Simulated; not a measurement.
**Quasiparticle gap of PtSe2 (layers cut from the bulk crystal)**

How far does one-shot GW move the PBE gap of PtSe2 (layers cut from the bulk crystal)?

Method: PBE, then G0W0 on it, plane waves, PAW.

## 1. Starting point

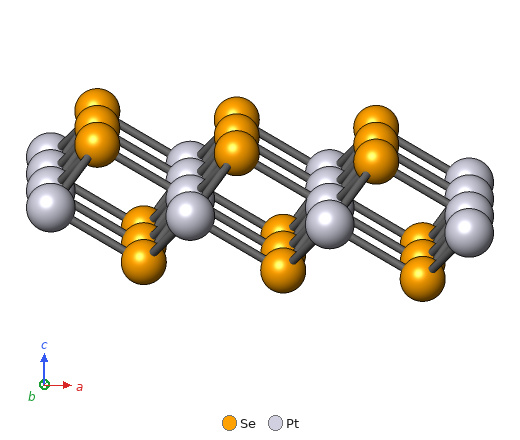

The cell as given, nearly edge on (selenium orange, platinum light grey). 3×3×1 cells are drawn. Some periodic images of atoms are drawn too.

The cell holds 3 atoms: 2 Se and 1 Pt. Its edges and angles: a = 3.724 Å, b = 3.724 Å, c = 32.300 Å, α = 90.0°, β = 90.0°, γ = 120.0°. It derives from PtSe2. Vacuum lies along c.

The start is a generated structure, not a measured one. At the settings of the band run the largest force is still 0.07 eV/Å. Spin-orbit coupling is left out unless a step names it. The default PAW set here is soft_2. Its files were made with PBE. The Coulomb interaction is cut off across the vacuum.

## 2. Relaxation

The structure is relaxed first.

This step: DFT, PBE-D3(BJ), plane waves, PAW.

Contents of input.yaml:

```yaml
crystal:
  lattice:
    - [3.724, 0.0, 0.0]
    - [-1.862, 3.2250786037, 0.0]
    - [0.0, 0.0, 32.3]
  atoms:
    - { symbol: Se, position: [0.66666667, 0.33333333, 0.460820429] }
    - { symbol: Pt, position: [0.0, 0.0, 0.5] }
    - { symbol: Se, position: [0.33333333, 0.66666667, 0.539179571] }
  periodic: [true, true, false]
kpoints:
  mp_grid: { grid: [6, 6, 1] }
hamiltonian:
  xc: pbe
  dispersion: d3bj
scf:
  occupations: { method: fermi_dirac, width: 0.02 }
relax:
  f_tol: 0.01
  max_steps: 100
  cell: {}
```

Command:

```sh
$ dft run input.yaml --threads 3 --pin off --max-ram 92160MiB --backend cuda --events-out ev --progress --plain --runs-dir out --devices 1 --max-vram 13GiB
```

Numbers of over 12 decimals in the logs are rounded to 6 here.

The log of the run:

```text
GPUs: using 1 of 1 available (devices: 1).
Engine: dft, x86_64-unknown-linux-gnu
Pseudopotentials: kind: paw
Pseudopotential: Se, paw, valence charge 16, recommended cutoff 420 eV (normal), Se.paw
Pseudopotential: Pt, paw, valence charge 18, recommended cutoff 420 eV (normal), Pt.paw
Functional definition: PBE
  parameter kappa = 0.804
  parameter beta = 0.066725
  exchange = pbe_x(kappa = kappa, mu = beta*pi^2/3)
  correlation = pbe_c(beta = beta)
device memory: the entry about to start is reckoned to put 3.4 GiB on a device that reports 49.4 GiB free (of which the cap on the GPU budget leaves the run 13.0 GiB)
GPU FFT provider: cuFFT
GPU libraries: cuBLAS 13.8.2, cuFFT 12.4.0, cuSOLVER 12.3.4
Crystal: 3 atoms, lattice volume = 387.929 Å³
Basis set: ecut = 420 eV, 7667 PW (Γ), exchange–correlation on 50×50×432 points (8 copies of the dense FFT grid, shifted against one another)
Bands: 30, of which v1, the nominal top of the filled ones, is band 25 counted from 1 (24 counted from 0)
Symmetry: 12 space group operations
Space group: P-3m1 (ITA 164), of the structure as read, at distance tolerance 7.3e-5 Å
k-points: 7 of 36
Non-local potential: Se, projectors of the file, l = 0: 2, l = 1: 2, l = 2: 3, l = 3: 1
Non-local potential: Pt, projectors of the file, l = 0: 3, l = 1: 2, l = 2: 2, l = 3: 1
PAW form: soft (Blöchl's): semilocal exchange-correlation on the pseudo side does not see the compensation charge
PAW one-centre angular grid: Se, 590 points (default); XC on 64 Gauss nodes
PAW one-centre angular grid: Pt, 590 points (default); XC on 64 Gauss nodes
Initial density: superposition of atomic densities (neutral atoms: chi_scale 0, normalization atom), corrected by the library's trained network
Initial wavefunctions: pseudopotential atomic-orbital guess
GPU buffer pool allocated for 135000 grid points (all kernels)
GPU transforms: local potential and band sums: pruned to the plane-wave sphere, on 25×25×216
Functional: x = pbe(κ = 0.804, μ = 0.219515), c = pbe(β = 0.066725)
SCF iter   1: F=—  HF=-23463.223010 eV  |F-HF|=—  |Δ(HF+E_count)|=         —  Δρ=1.37e-3  dr2=7.09e-3  ethr=1.77e-3  ⟨swp⟩=13.3  Hψ=1335  notcnv=0
preconditioner: auto → Resta (q_TF=auto, 1.939 Å⁻¹)  ε∞=1.9  [insulator: Δε(μ)=1.734 eV  Ē_g=9.524 eV  σ=0.020 eV  W_gap=1.00  n_scr=18 (ndim 8)  ℏωp=8.8 eV  f_vac=0.807  D(μ)=0.00/eV (n_scr^D=0)  ε∞_Penn≈1.9  vacuum switching on, ρ_ref=6.6e-3 e/Å³]
SCF iter   2: F=—  HF=-23463.215924 eV  |F-HF|=—  |Δ(HF+E_count)|=   7.09e-3  Δρ=8.22e-4  dr2=4.17e-3  ethr=1.42e-5  ⟨swp⟩=4.3  Hψ=643  notcnv=0  defer=7
SCF iter   3: F=—  HF=-23463.215481 eV  |F-HF|=—  |Δ(HF+E_count)|=   4.43e-4  Δρ=4.07e-4  dr2=5.58e-4  ethr=8.34e-6  ⟨swp⟩=3.0  Hψ=347  notcnv=0  defer=7
SCF iter   4: F=—  HF=-23463.215583 eV  |F-HF|=—  |Δ(HF+E_count)|=   1.02e-4  Δρ=1.26e-4  dr2=3.99e-5  ethr=1.12e-6  ⟨swp⟩=2.9  Hψ=344  notcnv=0  defer=7
SCF iter   5: F=—  HF=-23463.215810 eV  |F-HF|=—  |Δ(HF+E_count)|=   2.27e-4  Δρ=3.65e-5  dr2=4.09e-6  ethr=7.98e-8  ⟨swp⟩=3.6  Hψ=376  notcnv=0  defer=7
SCF iter   6: F=—  HF=-23463.215815 eV  |F-HF|=—  |Δ(HF+E_count)|=   4.32e-6  Δρ=7.88e-6  dr2=5.45e-7  ethr=8.19e-9  ⟨swp⟩=3.0  Hψ=423  notcnv=0  defer=7
SCF iter   7: F=-23463.215815 eV  HF=-23463.215815 eV  |F-HF|=1.89e-8  |Δ(HF+E_count)|=   1.72e-8  Δρ=2.96e-6  dr2=7.05e-8  ethr=2.00e-10  ⟨swp⟩=7.3  Hψ=916  notcnv=0
SCF 1 converged in 7 iterations: F = -23463.215815 eV  dr2 = 7.05e-8
  greatest PAW one-centre occupation: 1.000 electrons in one spin orbital (limit 2), on the Pt atom at site 1 (counted from 0), in its partial waves of l = 0
relax step   1: F+E_penalty+E_count = -23463.21581453 eV  Δ(F+E_penalty+E_count) = +0.000e0 eV  max|allowed force component| = 5.839e-1 eV/Å  Δτ_max = 0.0000 Å  P = +1.299 N/m  Ω = 387.929 Å³  fix = [c, alpha, beta]  reactions: c +0.000 N/m  (7 SCF iters, dr2 threshold 1.00e-7 eV, accepted)
[...]
relax step   2: F+E_penalty+E_count = -23463.21765515 eV  Δ(F+E_penalty+E_count) = -1.841e-3 eV  max|allowed force component| = 5.469e-1 eV/Å  Δτ_max = 0.1105 Å  P = -1.306 N/m  Ω = 383.088 Å³  energy of the carried Pulay correction = +1.596e-4 eV  fix = [c, alpha, beta]  reactions: c -0.000 N/m  (7 SCF iters, dr2 threshold 3.00e-7 eV, accepted)
[...]
relax step   3: F+E_penalty+E_count = -23463.24497350 eV  Δ(F+E_penalty+E_count) = -2.732e-2 eV  max|allowed force component| = 2.080e-2 eV/Å  Δτ_max = 0.0527 Å  P = -0.104 N/m  Ω = 385.183 Å³  energy of the carried Pulay correction = +9.029e-5 eV  fix = [c, alpha, beta]  reactions: c -0.000 N/m  (7 SCF iters, dr2 threshold 3.00e-7 eV, accepted)
[...]
relax step   4: F+E_penalty+E_count = -23463.24503296 eV  Δ(F+E_penalty+E_count) = -5.946e-5 eV  max|allowed force component| = 1.393e-4 eV/Å  Δτ_max = 0.0012 Å  P = -0.018 N/m  Ω = 384.950 Å³  energy of the carried Pulay correction = +9.797e-5 eV  fix = [c, alpha, beta]  reactions: c -0.000 N/m  (5 SCF iters, dr2 threshold 2.70e-8 eV, accepted)
[...]
relax step   5: F+E_penalty+E_count = -23463.24492314 eV  Δ(F+E_penalty+E_count) = +1.098e-4 eV  max|allowed force component| = 1.643e-4 eV/Å  Δτ_max = 0.0000 Å  P = -0.018 N/m  Ω = 384.950 Å³  fix = [c, alpha, beta]  reactions: c -0.000 N/m  stress off target by 1.77e-2 N/m on what of the cell is left free  SCF on the basis re-selected at this cell (its energy is not comparable with the rows above)  (6 SCF iters)
basis re-selected at this cell: Δ(F+E_penalty+E_count) = +1.098e-4 eV, ΔP = -0.000 N/m vs the last step (what re-selecting the basis moved, of the pressure what is left beyond the Pulay correction that the steps carried, after the strain that the cell walked since its last selection, with what the two solves' SCF thresholds leave and, on support functions, any second-order correction that the steps lacked; it is no m [...]
SCF converged after 6 iterations
Free energy (F): -23463.244923 eV
Harris-Foulkes:  -23463.244923 eV  (|F-HF|=8.73e-11)
Internal energy: -23463.244923 eV  (E = F + TS)
E sigma→0 (E₀):  -23463.244923 eV
Fermi energy:    -4.858166 eV
--- Per-component energies (eV) ---
  E_band       = -1847.296812
  E_kinetic    = 873.332508
  E_local      = -134644.742386  (includes V_loc(G=0)·N_el)
  E_nonlocal   = -990.971071
  E_hartree    = 66633.331536
  E_xc         = -469.801897
  E_vxc        = -498.640948  (∫ρ·V_xc dr)
  E_paw        = -13277.684484  (= ΣΔE_a)
  E_vpaw       = 147.063066  (= ΣTr[D̂ρ^β])
  E_aug_tail   = -0.000982  (compensation charges beyond the density's cutoff)
  E_ewald      = 58414.186513
  E_disp       = -0.894659  (pairwise vdW)
  E_smearing   = -0.000000  (= −TS)
  E_closure    = -0.000000  (closes the sum)
  Σ components = -23463.244923   (vs F -23463.244923, Δ=0.00e0)
--- Forces (eV/Å), atoms counted from 1 ---
  atom   1  Se     0.00000000     0.00000000    -0.00016428
  atom   2  Pt     0.00000000     0.00000000     0.00000000
  atom   3  Se    -0.00000000    -0.00000000     0.00016428
  max |Σ_I F_I| component: 2.31e-18 eV/Å
--- 2D stress c σ (N/m, compression-positive) ---
       -0.017690      -0.000000      -0.000000
       -0.000000      -0.017690       0.000000
       -0.000000       0.000000      -0.000000
  P = ½ c Tr σ = -0.0177 N/m
--- Band table (eV; the first three rows and the last of 7) ---
  k-point 0: bands = [... 21 lower, -6.9596, -6.3265, -5.6690, -5.6690, -2.7000, -2.7000, -1.1530 (-1.1530°), -0.4512, ... 1 higher]
  k-point 1: bands = [... 21 lower, -7.6513, -5.9422, -5.8657, -5.7363, -4.0280, -3.0202, -0.3519 (-0.3521°), -0.0427, ... 1 higher]
  k-point 2: bands = [... 21 lower, -7.9807, -7.0673, -6.5021, -6.2755, -3.8722, -3.0718, -0.6852, 0.8231, ... 1 higher]
  k-point 6: bands = [... 21 lower, -8.1990, -7.9653, -6.6467, -6.6467, -3.8840, -3.8840, 0.3919, 2.4552, ... 1 higher]
  ° read free of the cell's end (the report's vacuum.weakly_bound_levels)
--- Relaxed structure (4 steps of the walk, 4 accepted, 1 SCFs on fresh bases) ---
  F+E_penalty+E_count = -23463.24492314 eV   max|allowed force component| = 1.643e-4 eV/Å   (the final SCF, on the basis selected at the relaxed cell)
  cell:  # Å, volume = 384.9501 Å³
    - [3.709673, 0.0, 0]
    - [-1.854837, 3.212671, 0]
    - [0, 0, 32.3]
  atoms:
    - { symbol: Se, position: [0.666667, 0.333333, 0.459068] }
    - { symbol: Pt, position: [0, 0, 0.5] }
    - { symbol: Se, position: [0.333333, 0.666667, 0.540932] }
```

Run time: 15 s. Hardware: 1 × NVIDIA H100 80GB HBM3 (shared by 6 runs) with 3 threads of AMD EPYC 7R13 (Zen 3), shared host; peak memory 1 GiB.

Relaxation path:

| step | energy less that of the first step (eV) | largest force component (eV/Å) | volume (Å³) |
| --- | --- | --- | --- |
| 1 | 0.0000 | 0.5839 | 387.93 |
| 2 | -0.0018 | 0.5469 | 383.09 |
| 3 | -0.0292 | 0.0208 | 385.18 |
| 4 | -0.0292 | 0.0001 | 384.95 |
| 5* | -0.0291 | 0.0002 | 384.95 |

Relaxation steps marked * repeat the geometry before them on a plane-wave basis chosen anew for their cell, so energy and pressure can jump there.

The run keeps the 12 symmetry operations that it works with, so distortions that break them were not tested.

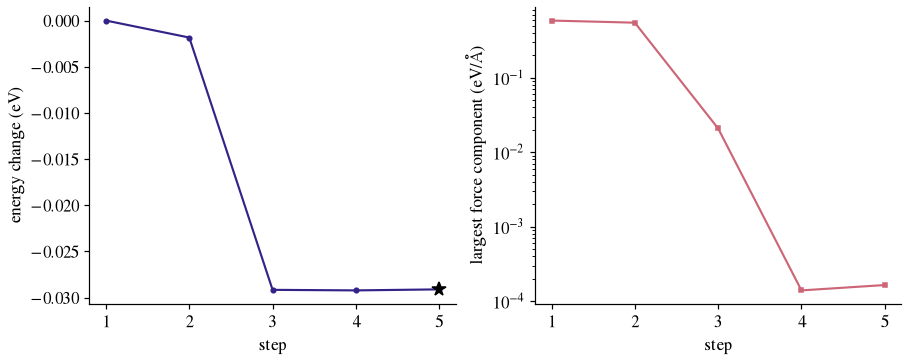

Energy and largest force along the relaxation. Stars mark steps on a basis chosen anew.

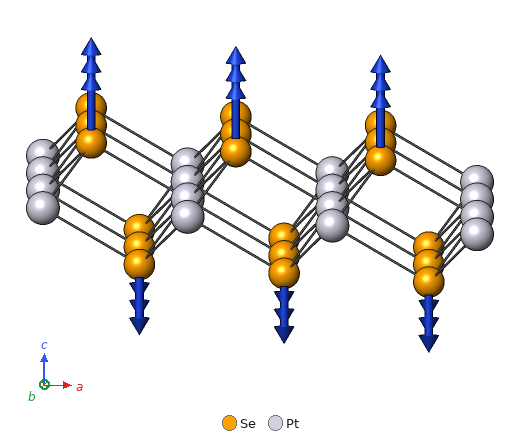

Displacements in the relaxation, exaggerated, measured against the changing cell; the longest in the cell stands for 0.06 Å. 3×3×1 cells are drawn. Some periodic images of atoms are drawn too.

| cell as run | before | after | change |
| --- | --- | --- | --- |
| a (Å) | 3.724 | 3.710 | -0.4 % |
| b (Å) | 3.724 | 3.710 | -0.4 % |

The atoms that moved most (Å, along periodic axes as changes of fractional coordinates times the final cell, across vacuum about the mean position):

| atom | dx | dy | dz | length |
| --- | --- | --- | --- | --- |
| Se3 | 0.000 | 0.000 | 0.057 | 0.057 |
| Se1 | 0.000 | 0.000 | -0.057 | 0.057 |

Final coordinates:

```xyz
3
Lattice="3.7097 0.0000 0.0000 -1.8548 3.2127 0.0000 0.0000 0.0000 32.3000" Properties=species:S:1:pos:R:3
Se    1.8548    1.0709   14.8279
Pt    0.0000    0.0000   16.1500
Se    0.0000    2.1418   17.4721
```

The program's warnings for this run: band table not solved further.

## 3. The PBE band structure

Levels along a band path and on the mesh show where this functional puts the band edges.

This step: DFT, PBE, plane waves, PAW.

The cell differs from the one that the last finished run ended in (c 32.300 → 28.500 Å).

Contents of input.yaml:

```yaml
crystal:
  lattice:
    - [3.7096730211, 0.0, 0.0]
    - [-1.8548365106, 3.212671076, 0.0]
    - [0.0, 0.0, 28.5]
  atoms:
    - { symbol: Se, position: [0.6666666667, 0.3333333333, 0.4536101987] }
    - { symbol: Pt, position: [0.0, 0.0, 0.5] }
    - { symbol: Se, position: [0.3333333333, 0.6666666667, 0.5463898013] }
  periodic: [true, true, false]
kpoints:
  mp_grid: { grid: [6, 6, 1] }
  band_path:
    path:
      - [0, 0, 0]
      - [0.5, 0, 0]
      - [0.3333333333333, 0.3333333333333, 0]
      - [0, 0, 0]
    npoints: 10
hamiltonian:
  xc: pbe
scf:
  occupations: { method: fermi_dirac, width: 0.02 }
  n_extra_bands: 5
output:
  eigenvalues: true
  forces: true
  stress: true
  write_density: true
  write_potential: true
  elf: true
  volumetric_format: npy
```

The log of the run:

```text
[...]
GPUs: using 1 of 1 available (devices: 1).
[...]
GPU FFT provider: cuFFT
GPU libraries: cuBLAS 13.8.2, cuFFT 12.4.0, cuSOLVER 12.3.4
Crystal: 3 atoms, lattice volume = 339.662 Å³
Basis set: ecut = 420 eV, 6671 PW (Γ), exchange–correlation on 50×50×384 points (8 copies of the dense FFT grid, shifted against one another)
Bands: 30, of which v1, the nominal top of the filled ones, is band 25 counted from 1 (24 counted from 0)
Symmetry: 12 space group operations
[...]
k-points: 7 of 36
[...]
GPU buffer pool allocated for 120000 grid points (all kernels)
[...]
SCF iter   1: F=—  HF=-23462.357925 eV  |F-HF|=—  |Δ(HF+E_count)|=         —  Δρ=1.54e-3  dr2=9.61e-3  ethr=1.77e-3  ⟨swp⟩=13.0  Hψ=1277  notcnv=0
[...]
SCF iter   7: F=-23462.350268 eV  HF=-23462.350268 eV  |F-HF|=2.67e-8  |Δ(HF+E_count)|=   8.82e-8  Δρ=3.56e-6  dr2=6.55e-8  ethr=2.00e-10  ⟨swp⟩=22.7  Hψ=2300  notcnv=0
SCF 1 converged in 7 iterations: F = -23462.350268 eV  dr2 = 6.55e-8
[...]
NSCF: frozen V_eff on 31 k-points
WARN: The input density's exchange-correlation potential varies sharply where the density is thin. Do not read a vacuum level from v_tot or v_xc, or from such a field of the output density. On a cell that repeats whose density bears no net charge and no dipole along the vacuum's axis use v_es (v_loc + v_h of the components); under efield.dipole_correction with no amplitude use v_es + v_field, which holds any external [...]
SCF converged after 7 iterations
Free energy (F): -23462.350268 eV
[...]
Internal energy: -23462.350268 eV  (E = F + TS)
E sigma→0 (E₀):  -23462.350268 eV
Fermi energy:    -4.857842 eV
[...]
--- Forces (eV/Å), atoms counted from 1 ---
  atom   1  Se     0.00000000     0.00000000    -0.07492536
  atom   2  Pt     0.00000000    -0.00000000     0.00000000
  atom   3  Se    -0.00000000    -0.00000000     0.07492536
  max |Σ_I F_I| component: 1.39e-17 eV/Å
--- 2D stress c σ (N/m, compression-positive) ---
        1.229044       0.000000       0.000000
       -0.000000       1.229044       0.000000
        0.000000       0.000000       0.000000
  P = ½ c Tr σ = 1.2290 N/m
--- Band table (eV; the first three rows and the last of 7) ---
  k-point 0: bands = [... 21 lower, -6.9592, -6.3262, -5.6687, -5.6687, -2.6996, -2.6996, -1.1525 (-1.1527°), -0.4471, ... 1 higher]
  k-point 1: bands = [... 21 lower, -7.6509, -5.9419, -5.8653, -5.7360, -4.0277, -3.0199, -0.3505 (-0.3516°), -0.0379, ... 1 higher]
  k-point 2: bands = [... 21 lower, -7.9803, -7.0669, -6.5018, -6.2752, -3.8719, -3.0714, -0.6849, 0.8240, ... 1 higher]
  k-point 6: bands = [... 21 lower, -8.1986, -7.9650, -6.6463, -6.6463, -3.8837, -3.8837, 0.3922, 2.4555, ... 1 higher]
  ° read free of the cell's end (the report's vacuum.weakly_bound_levels)
```

The job ended after 8.6 s (1 × NVIDIA H100 80GB HBM3 (shared by 6 runs) with 3 threads; peak memory 1 GiB).

The column dr2 measures how far the density is from self-consistency, as an energy; F and HF (Harris–Foulkes) agree once it is small.

Numbers from this step:

| Item | Value |
| --- | --- |
| filled bands | 25 |
| gap | 1.385 eV |
| valence top at | k = (0.033, 0.033, 0.000) |
| conduction bottom at | k = (0.250, 0.000, 0.000) |
| least direct gap | 1.579 eV |
| cell height | 28.5 Å |
| thickness between outer atoms | 2.644 Å |
| ionisation potential (top face) | 5.665 eV |
| electron affinity (top face) | 4.279 eV |

Over mesh and path the gap is 1.385 eV, from k = (0.033, 0.033, 0.000) to k = (0.250, 0.000, 0.000). The least direct gap found is 1.579 eV, at k = (0.200, 0.000, 0.000). On the 6×6×1 mesh alone the same run gives 1.641 eV, so that mesh misses an edge of PBE: 1.641 − 1.385 = +0.256 eV. The program's warnings for this run: xc potential rough in thin density.

Electronic bands along the path, in eV, zero at the top of the highest nominally filled band:

| point | band 22 | band 23 | band 24 | band 25 | band 26 | band 27 | band 28 | band 29 |
| --- | --- | --- | --- | --- | --- | --- | --- | --- |
| Γ | -1.29 | -0.66 | 0.00 | 0.00 | 2.97 | 2.97 | 4.51 | 5.22 |
| M | -2.31 | -1.96 | -1.80 | -1.46 | 2.41 | 2.70 | 4.68 | 6.17 |
| K | -2.53 | -2.30 | -0.98 | -0.98 | 1.78 | 1.78 | 6.06 | 8.12 |
| Γ | -1.29 | -0.66 | 0.00 | 0.00 | 2.97 | 2.97 | 4.51 | 5.22 |

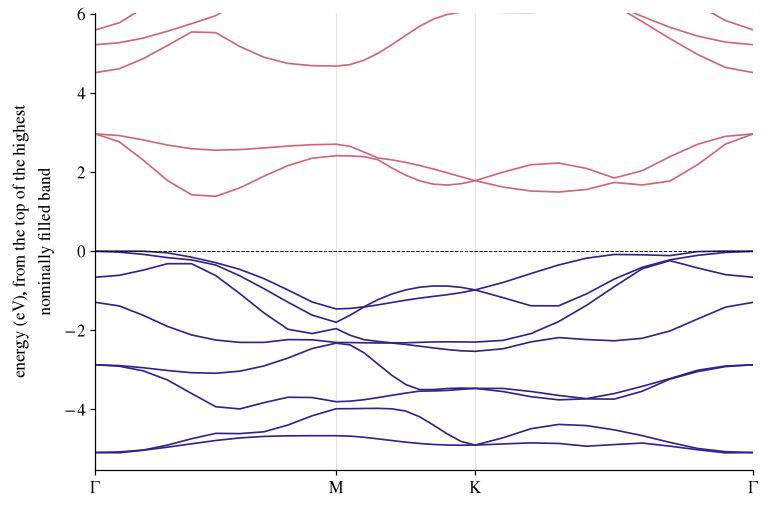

Electronic bands along the path; lines of filled and empty bands in two colours.

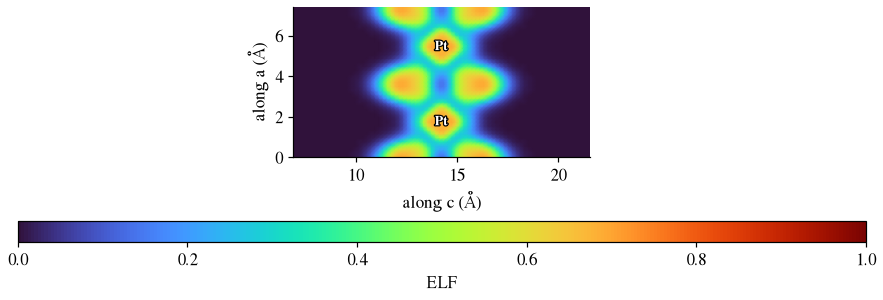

ELF in the ca plane at fractional y = 0.000, with atoms of Pt within 0.2 Å of it. It is the smooth field of the valence electrons, not physical close to the nuclei. The map starts off the cell's origin, so that atoms lie inside it. The far vacuum is left out of the map.

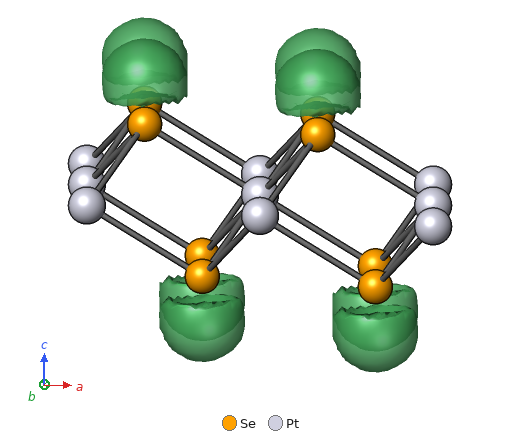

Surface of ELF = 0.81. 2×2×1 cells are drawn.

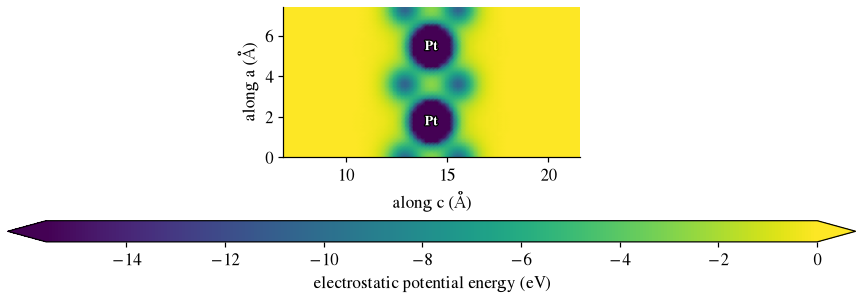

Electrostatic potential energy in the ca plane at fractional y = 0.000, with atoms of Pt within 0.2 Å of it. With pseudopotentials it is smooth inside the atoms' cores, unlike the true potential. The map starts off the cell's origin, so that atoms lie inside it. The far vacuum is left out of the map.

(Continued in part 2 of 2.)

[Paths, hosts, dates, memory and timing lines, banners, echoed tables and standing remarks are left out of the program output.]

[Logs are printed without paths, hosts, clocks, repeated set-up lines and the standing remarks that a program may print on its own settings, such as how far it seeks lower states.]

[Runs of the session that timed out or met a known fault of the program may be left out.]

[Cells called generated may have been cut or substituted from an entry of the Crystallography Open Database or the Materials Project.]

[Hosts, paths, dates, database ids (printed as entryN), source tags and the programs' standing remarks are cut or masked in the printed files.]
